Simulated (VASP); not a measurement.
# CdF₂: electron bands

CdF₂, cubic, space group Fm3̄m (No. 225), with a = 5.388 Å. These bands were computed with LDA in VASP (5 × 5 × 5 k-points). Zero is the top of the valence band.

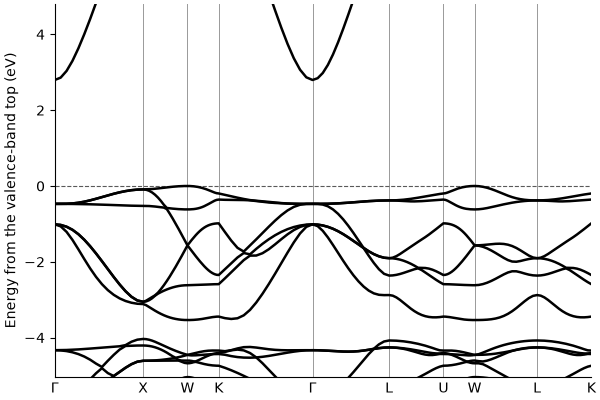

**Where on the path is the highest filled state?** At W.

**Where does the lowest empty state lie?** At Γ.

**Is the gap on this path direct, and how large is it?** Indirect, 2.80 eV; the smallest vertical gap is 3.27 eV.

Gaps from LDA tend to fall short of measured ones, often by a third or more. The run leaves out spin–orbit coupling, which splits some of these bands by up to a few tenths of an eV.

The run (VASP, SCF and bands, LDA, CdF2, 3 atoms, k-mesh 5×5×5, cutoff 520 eV) took 29 s on 4 MPI ranks of AMD EPYC 7R43 (Zen 3), shared host.
